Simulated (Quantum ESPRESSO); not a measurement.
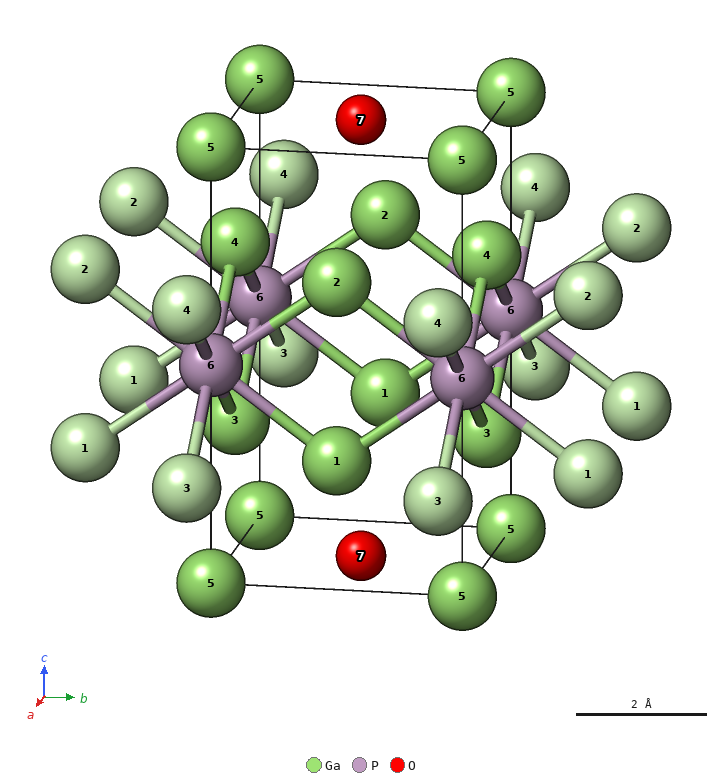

Fig. 1: The input geometry (ball-and-stick view of the cell of the calculation, seen slightly off an axis; neighbours outside the cell are drawn fainter; atoms are numbered from 1 in the order of the input). An atom can appear more than once, as a periodic image.

## Fields calculation, with input and output: Ga$_{5}$PO (part 1 of 3)

System: Ga$_{5}$PO (P4/mmm, 7 atoms in the cell).
Method: Kohn-Sham DFT of a periodic cell, vdW-DF-C09, GBRV 1.5 LDA, no spin polarisation (Quantum ESPRESSO 7.5).

The structure was made by swapping elements on the sites of another compound; it need not be a known phase.

Input file:
```
&CONTROL
  calculation = 'scf'
  prefix = 'pwscf'
  outdir = './tmp'
  pseudo_dir = './pseudo'
  tprnfor = .true.
  tstress = .true.
  disk_io = 'low'
/
&SYSTEM
  ibrav = 0
  A = 3.96219883
  nat = 7
  ntyp = 3
  ecutwfc = 45
  ecutrho = 360
  nbnd = 68
  input_dft = 'vdw-df-c09'
  occupations = 'smearing'
  smearing = 'fd'
  degauss = 0.00183747
/
&ELECTRONS
  conv_thr = 1.4d-09
  electron_maxstep = 120
  mixing_beta = 0.5
  diagonalization = 'cg'
/
ATOMIC_SPECIES
Ga    69.7230 ga_lda_v1.4.uspp.F.UPF
P     30.9738 p_lda_v1.5.uspp.F.UPF
O     15.9990 o_lda_v1.2.uspp.F.UPF
CELL_PARAMETERS alat
   1.0000000000    0.0000000000    0.0000000000
   0.0000000000    1.0000000000    0.0000000000
   0.0000000000    0.0000000000    1.7683019179
ATOMIC_POSITIONS alat
Ga     0.0000000000    0.5000000000    0.5226216141
Ga     0.0000000000    0.5000000000    1.2456803037
Ga     0.5000000000    0.0000000000    0.5226216141
Ga     0.5000000000    0.0000000000    1.2456803037
Ga     0.0000000000    0.0000000000    0.0000000000
P      0.0000000000    0.0000000000    0.8841509589
O      0.5000000000    0.5000000000    0.0000000000
K_POINTS automatic
7 7 4 0 0 0
```

File pp_density.in:
```
&INPUTPP
  prefix = 'pwscf'
  outdir = './tmp'
  filplot = 'density.dat'
  plot_num = 0
/
&PLOT
  nfile = 1
  filepp(1) = 'density.dat'
  iflag = 3
  output_format = 6
  fileout = 'density.cube'
/
```

File pp_potential.in:
```
&INPUTPP
  prefix = 'pwscf'
  outdir = './tmp'
  filplot = 'potential.dat'
  plot_num = 11
/
&PLOT
  nfile = 1
  filepp(1) = 'potential.dat'
  iflag = 3
  output_format = 6
  fileout = 'potential.cube'
/
```

File pp_potential_ks.in:
```
&INPUTPP
  prefix = 'pwscf'
  outdir = './tmp'
  filplot = 'potential_ks.dat'
  plot_num = 1
/
&PLOT
  nfile = 1
  filepp(1) = 'potential_ks.dat'
  iflag = 3
  output_format = 6
  fileout = 'potential_ks.cube'
/
```

Hardware: 1 thread of Intel Xeon (Sapphire Rapids), 16 GiB of memory available, shared host.

Launched with:
```bash
OMP_NUM_THREADS=1 pw.x -in pw.in > pw.out
OMP_NUM_THREADS=1 pp.x -in pp_density.in > pp_density.out
OMP_NUM_THREADS=1 pp.x -in pp_potential.in > pp_potential.out
OMP_NUM_THREADS=1 pp.x -in pp_potential_ks.in > pp_potential_ks.out
```

Log:
```
This program is part of the open-source Quantum ESPRESSO suite
     for quantum simulation of materials; please cite
         "P. Giannozzi et al., J. Phys.:Condens. Matter 21 395502 (2009);
         "P. Giannozzi et al., J. Phys.:Condens. Matter 29 465901 (2017);
         "P. Giannozzi et al., J. Chem. Phys. 152 154105 (2020);
          URL
     in publications or presentations arising from this work. More details at

     IMPORTANT: XC functional enforced from input :
     Exchange-correlation= VDW-DF-C09
                           (   1   4  16   0   1   0   0)
     Any further DFT definition will be discarded
     Please, verify this is what you really want

     Message from routine setup:
     using ibrav=0 with symmetry is DISCOURAGED, use correct ibrav instead

     G-vector sticks info
     --------------------
     sticks:   dense  smooth     PW     G-vecs:    dense   smooth      PW
     Sum        1605     793    241                85579    30217    4823

     Using Slab Decomposition

     bravais-lattice index     =            0
     lattice parameter (alat)  =       7.4875  a.u.
     unit-cell volume          =     742.2698 (a.u.)^3
     number of atoms/cell      =            7
     number of atomic types    =            3
     number of electrons       =       106.00
     number of Kohn-Sham states=           68
     kinetic-energy cutoff     =      45.0000  Ry
     charge density cutoff     =     360.0000  Ry
     scf convergence threshold =      1.4E-09
     mixing beta               =       0.5000
     number of iterations used =            8  plain     mixing
     Exchange-correlation= VDW-DF-C09
                           (   1   4  16   0   1   0   0)

     celldm(1)=   7.487471  celldm(2)=   0.000000  celldm(3)=   0.000000
     celldm(4)=   0.000000  celldm(5)=   0.000000  celldm(6)=   0.000000

     crystal axes: (cart. coord. in units of alat)
               a(1) = (   1.000000   0.000000   0.000000 )
               a(2) = (   0.000000   1.000000   0.000000 )
               a(3) = (   0.000000   0.000000   1.768302 )

     reciprocal axes: (cart. coord. in units 2 pi/alat)
               b(1) = (  1.000000  0.000000  0.000000 )
               b(2) = (  0.000000  1.000000  0.000000 )
               b(3) = (  0.000000  0.000000  0.565514 )

     PseudoPot. # 1 for Ga read from file:
     ga_lda_v1.4.uspp.F.UPF
     Pseudo is Ultrasoft + core correction, Zval = 19.0
     Generated by new atomic code, or converted to UPF format
     Using radial grid of  871 points,  6 beta functions with:
                l(1) =   0
                l(2) =   0
                l(3) =   1
                l(4) =   1
                l(5) =   2
                l(6) =   2
     Q(r) pseudized with  8 coefficients,  rinner =    1.250   1.250   1.250
                                                       1.250   1.250

     PseudoPot. # 2 for P  read from file:
     p_lda_v1.5.uspp.F.UPF
     Pseudo is Ultrasoft + core correction, Zval =  5.0
     Generated by new atomic code, or converted to UPF format
     Using radial grid of  903 points,  6 beta functions with:
                l(1) =   0
                l(2) =   0
                l(3) =   1
                l(4) =   1
                l(5) =   2
                l(6) =   2
     Q(r) pseudized with  8 coefficients,  rinner =    1.300   1.300   1.300
                                                       1.300   1.300

     PseudoPot. # 3 for O  read from file:
     o_lda_v1.2.uspp.F.UPF
     Pseudo is Ultrasoft + core correction, Zval =  6.0
     Generated by new atomic code, or converted to UPF format
     Using radial grid of  737 points,  5 beta functions with:
                l(1) =   0
                l(2) =   0
                l(3) =   1
                l(4) =   1
                l(5) =   2
     Q(r) pseudized with  8 coefficients,  rinner =    0.900   0.900   0.900
                                                       0.900   0.900

     atomic species   valence    mass     pseudopotential
     Ga               19.00    69.72300     Ga( 1.00)
     P                 5.00    30.97380     P ( 1.00)
     O                 6.00    15.99900     O ( 1.00)

     16 Sym. Ops., with inversion, found

   Cartesian axes

     site n.     atom                  positions (alat units)
         1        Ga     tau(   1) = (   0.0000000   0.5000000   0.5226216  )
         2        Ga     tau(   2) = (   0.0000000   0.5000000   1.2456803  )
         3        Ga     tau(   3) = (   0.5000000   0.0000000   0.5226216  )
         4        Ga     tau(   4) = (   0.5000000   0.0000000   1.2456803  )
         5        Ga     tau(   5) = (   0.0000000   0.0000000   0.0000000  )
         6        P      tau(   6) = (   0.0000000   0.0000000   0.8841510  )
         7        O      tau(   7) = (   0.5000000   0.5000000   0.0000000  )

     number of k points=    30  Fermi-Dirac smearing, width (Ry)=  0.0018
                       cart. coord. in units 2pi/alat
        k(    1) = (   0.0000000   0.0000000   0.0000000), wk =   0.0102041
        k(    2) = (   0.0000000   0.0000000   0.1413786), wk =   0.0204082
        k(    3) = (   0.0000000   0.0000000  -0.2827571), wk =   0.0102041
        k(    4) = (   0.0000000   0.1428571   0.0000000), wk =   0.0408163
        k(    5) = (   0.0000000   0.1428571   0.1413786), wk =   0.0816327
        k(    6) = (   0.0000000   0.1428571  -0.2827571), wk =   0.0408163
        k(    7) = (   0.0000000   0.2857143   0.0000000), wk =   0.0408163
        k(    8) = (   0.0000000   0.2857143   0.1413786), wk =   0.0816327
        k(    9) = (   0.0000000   0.2857143  -0.2827571), wk =   0.0408163
        k(   10) = (   0.0000000   0.4285714   0.0000000), wk =   0.0408163
        k(   11) = (   0.0000000   0.4285714   0.1413786), wk =   0.0816327
        k(   12) = (   0.0000000   0.4285714  -0.2827571), wk =   0.0408163
        k(   13) = (   0.1428571   0.1428571   0.0000000), wk =   0.0408163
        k(   14) = (   0.1428571   0.1428571   0.1413786), wk =   0.0816327
        k(   15) = (   0.1428571   0.1428571  -0.2827571), wk =   0.0408163
        k(   16) = (   0.1428571   0.2857143   0.0000000), wk =   0.0816327
        k(   17) = (   0.1428571   0.2857143   0.1413786), wk =   0.1632653
        k(   18) = (   0.1428571   0.2857143  -0.2827571), wk =   0.0816327
        k(   19) = (   0.1428571   0.4285714   0.0000000), wk =   0.0816327
        k(   20) = (   0.1428571   0.4285714   0.1413786), wk =   0.1632653
        k(   21) = (   0.1428571   0.4285714  -0.2827571), wk =   0.0816327
        k(   22) = (   0.2857143   0.2857143   0.0000000), wk =   0.0408163
        k(   23) = (   0.2857143   0.2857143   0.1413786), wk =   0.0816327
        k(   24) = (   0.2857143   0.2857143  -0.2827571), wk =   0.0408163
        k(   25) = (   0.2857143   0.4285714   0.0000000), wk =   0.0816327
        k(   26) = (   0.2857143   0.4285714   0.1413786), wk =   0.1632653
        k(   27) = (   0.2857143   0.4285714  -0.2827571), wk =   0.0816327
        k(   28) = (   0.4285714   0.4285714   0.0000000), wk =   0.0408163
        k(   29) = (   0.4285714   0.4285714   0.1413786), wk =   0.0816327
        k(   30) = (   0.4285714   0.4285714  -0.2827571), wk =   0.0408163

     Dense  grid:    85579 G-vectors     FFT dimensions: (  45,  45,  80)

     Smooth grid:    30217 G-vectors     FFT dimensions: (  32,  32,  60)

     Initial potential from superposition of free atoms

     starting charge     100.9999, renormalised to     106.0000

     %%%%%%%%%%%%%%%%%%%%%%%%%%%%%%%%%%%%%%%%%%%%%%%%%%%%%%%%%%%%%%%%%%%%%%%%
     %                                                                      %
     % You are using vdW-DF, which was implemented by the Thonhauser group. %
     % Please cite the following two papers that made this development      %
     % possible and the two reviews that describe the various versions:     %
     %                                                                      %
     %   T. Thonhauser et al., PRL 115, 136402 (2015).                      %
     %   T. Thonhauser et al., PRB 76, 125112 (2007).                       %
     %   K. Berland et al., Rep. Prog. Phys. 78, 066501 (2015).             %
     %   D.C. Langreth et al., J. Phys.: Condens. Matter 21, 084203 (2009). %
     %                                                                      %
     % If you are calculating stress with vdW-DF, please also cite:         %
     %                                                                      %
     %   R. Sabatini et al., J. Phys.: Condens. Matter 24, 424209 (2012).   %
     %                                                                      %
     %%%%%%%%%%%%%%%%%%%%%%%%%%%%%%%%%%%%%%%%%%%%%%%%%%%%%%%%%%%%%%%%%%%%%%%%

     %%%%%%%%%%%%%%%%%%%%%%%%%%%%%%%%%%%%%%%%%%%%%%%%%%%%%%%%%%%%%%%%%%%%%%%%
     %                                                                      %
     %  vdW-DF NEWS:                                                        %
     %                                                                      %
     %  * vdW-DF3 is now available. DOI: 10.1021/acs.jctc.0c00471           %
     %    use with input_dft = 'vdW-DF3-opt1' or 'vdW-DF3-opt2'             %
     %                                                                      %
     %  * Unscreened and range-separated hybrid vdW-DF-cx functionals       %
     %    DOI: 10.1063/1.4986522 and 10.1088/1361-648X/ac2ad2               %
     %    use with input_dft = 'vdW-DF-cx0'    and 'vdW-DF-ahcx'            %
     %  * Unscreened and range-separated hybrid vdW-DF2-b86r functionals    %
     %    DOI: 10.1063/1.4986522 and DOI: 10.1103/PhysRevX.12.041003        %
     %    use with input_dft = 'vdW-DF2-br0' and 'vdW-DF2-ahbr'             %
     %                                                                      %
     %%%%%%%%%%%%%%%%%%%%%%%%%%%%%%%%%%%%%%%%%%%%%%%%%%%%%%%%%%%%%%%%%%%%%%%%

     Starting wfcs are   68 randomized atomic wfcs

     Self-consistent Calculation

     iteration #  1     ecut=    45.00 Ry     beta= 0.50
     CG style diagonalization
     ethr =  1.00E-02,  avg # of iterations =  3.1

     total energy              =   -2094.72969543 Ry
     estimated scf accuracy    <      51.42278265 Ry

     iteration #  2     ecut=    45.00 Ry     beta= 0.50
     CG style diagonalization
     ethr =  1.00E-02,  avg # of iterations =  4.1

     total energy              =   -2118.17259565 Ry
     estimated scf accuracy    <      32.11650675 Ry

     iteration #  3     ecut=    45.00 Ry     beta= 0.50
     CG style diagonalization
     ethr =  1.00E-02,  avg # of iterations =  3.6

     total energy              =   -2121.96785033 Ry
     estimated scf accuracy    <      12.38809850 Ry

     iteration #  4     ecut=    45.00 Ry     beta= 0.50
     CG style diagonalization
     ethr =  1.00E-02,  avg # of iterations =  3.1

     total energy              =   -2122.78444070 Ry
     estimated scf accuracy    <       1.64474966 Ry

     iteration #  5     ecut=    45.00 Ry     beta= 0.50
     CG style diagonalization
     ethr =  1.55E-03,  avg # of iterations =  3.0

     total energy              =   -2122.58109195 Ry
     estimated scf accuracy    <       0.72046851 Ry

     iteration #  6     ecut=    45.00 Ry     beta= 0.50
     CG style diagonalization
     ethr =  6.80E-04,  avg # of iterations =  3.1

     total energy              =   -2122.54872806 Ry
     estimated scf accuracy    <       0.15739204 Ry

     iteration #  7     ecut=    45.00 Ry     beta= 0.50
     CG style diagonalization
     ethr =  1.48E-04,  avg # of iterations =  3.8

     total energy              =   -2122.58238393 Ry
     estimated scf accuracy    <       0.10095285 Ry

     iteration #  8     ecut=    45.00 Ry     beta= 0.50
     CG style diagonalization
     ethr =  9.52E-05,  avg # of iterations =  3.1

     total energy              =   -2122.59426072 Ry
     estimated scf accuracy    <       0.00255131 Ry

     iteration #  9     ecut=    45.00 Ry     beta= 0.50
     CG style diagonalization
     c_bands:  1 eigenvalues not converged
     c_bands:  1 eigenvalues not converged
     c_bands:  2 eigenvalues not converged
     c_bands:  1 eigenvalues not converged
     c_bands:  1 eigenvalues not converged
     c_bands:  1 eigenvalues not converged
     c_bands:  1 eigenvalues not converged
     c_bands:  1 eigenvalues not converged
     c_bands:  2 eigenvalues not converged
     c_bands:  1 eigenvalues not converged
     ethr =  2.41E-06,  avg # of iterations =  4.1

     total energy              =   -2122.59440979 Ry
     estimated scf accuracy    <       0.00207656 Ry

     iteration # 10     ecut=    45.00 Ry     beta= 0.50
     CG style diagonalization
     c_bands:  1 eigenvalues not converged
     c_bands:  1 eigenvalues not converged
     c_bands:  1 eigenvalues not converged
     ethr =  1.96E-06,  avg # of iterations =  3.5

     total energy              =   -2122.59482987 Ry
     estimated scf accuracy    <       0.00031305 Ry

     iteration # 11     ecut=    45.00 Ry     beta= 0.50
     CG style diagonalization
     c_bands:  1 eigenvalues not converged
     ethr =  2.95E-07,  avg # of iterations =  3.4

     total energy              =   -2122.59487346 Ry
     estimated scf accuracy    <       0.00004517 Ry

     iteration # 12     ecut=    45.00 Ry     beta= 0.50
     CG style diagonalization
     ethr =  4.26E-08,  avg # of iterations =  4.0

     total energy              =   -2122.59489551 Ry
     estimated scf accuracy    <       0.00001055 Ry

     iteration # 13     ecut=    45.00 Ry     beta= 0.50
     CG style diagonalization
     ethr =  9.95E-09,  avg # of iterations =  4.0

     total energy              =   -2122.59490361 Ry
     estimated scf accuracy    <       0.00000013 Ry

     iteration # 14     ecut=    45.00 Ry     beta= 0.50
     CG style diagonalization
     c_bands:  1 eigenvalues not converged
     c_bands:  1 eigenvalues not converged
     c_bands:  1 eigenvalues not converged
     c_bands:  1 eigenvalues not converged
     c_bands:  2 eigenvalues not converged
     c_bands:  1 eigenvalues not converged
     c_bands:  1 eigenvalues not converged
     c_bands:  2 eigenvalues not converged
     c_bands:  3 eigenvalues not converged
     c_bands:  1 eigenvalues not converged
     c_bands:  1 eigenvalues not converged
     c_bands:  1 eigenvalues not converged
     c_bands:  3 eigenvalues not converged
     c_bands:  1 eigenvalues not converged
     c_bands:  1 eigenvalues not converged
     c_bands:  2 eigenvalues not converged
     c_bands:  1 eigenvalues not converged
     c_bands:  2 eigenvalues not converged
     c_bands:  1 eigenvalues not converged
     c_bands:  1 eigenvalues not converged
     c_bands:  1 eigenvalues not converged
     c_bands:  1 eigenvalues not converged
     ethr =  1.26E-10,  avg # of iterations =  9.2

     total energy              =   -2122.59491301 Ry
     estimated scf accuracy    <       0.00000007 Ry

     iteration # 15     ecut=    45.00 Ry     beta= 0.50
     CG style diagonalization
     ethr =  7.04E-11,  avg # of iterations =  4.3

     total energy              =   -2122.59491310 Ry
     estimated scf accuracy    <       0.00000003 Ry

     iteration # 16     ecut=    45.00 Ry     beta= 0.50
     CG style diagonalization
     ethr =  2.93E-11,  avg # of iterations =  4.4

     total energy              =   -2122.59491317 Ry
     estimated scf accuracy    <          6.1E-09 Ry

     iteration # 17     ecut=    45.00 Ry     beta= 0.50
     CG style diagonalization
     c_bands:  1 eigenvalues not converged
     c_bands:  1 eigenvalues not converged
     ethr =  5.74E-12,  avg # of iterations =  5.3
```

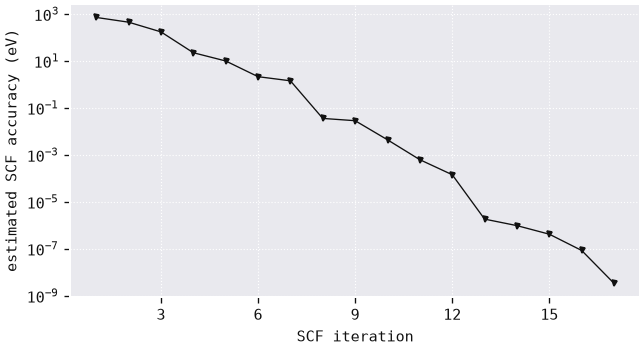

Fig. 2: Convergence of the self-consistent field: estimated SCF accuracy against the iteration. The field takes 17 iterations in all.

```
     End of self-consistent calculation

          k = 0.0000 0.0000 0.0000 (  3757 PWs)   bands (ev):

   -82.8316 -82.8316 -82.8314 -82.8314 -82.8246 -82.8246 -82.8231 -82.8223
   -82.8214 -82.8214 -82.8211 -82.8211 -82.5614 -82.5614 -82.5481  -5.1451
    -4.2054  -3.9630  -3.9380  -3.9333  -3.8698  -3.8511  -3.8511  -3.7687
    -3.7687  -3.7338  -3.7057  -3.6206  -3.6206  -3.5653  -3.5653  -3.5375
    -3.5281  -3.4782  -3.3993  -3.3961  -3.3565  -3.3380  -3.3337  -3.3132
    -3.3132  -2.3040   1.8366   4.0529   6.7387   6.7387   8.2035   8.4308
     8.9072   8.9267   8.9267  11.1829  11.1829  11.6088  11.8023  13.3139
    13.4218  13.9534  14.5521  14.5521  16.8817  16.8817  18.6166  19.0093
    19.8359  19.8359  20.2260  21.7484

          k = 0.0000 0.0000 0.1414 (  3736 PWs)   bands (ev):
```

Time and hardware: the Quantum ESPRESSO run behind this (7 atoms in its input) took 12 min (wall time) on one thread of Intel Xeon Platinum 8488C (Sapphire Rapids). The machine was shared with other jobs.
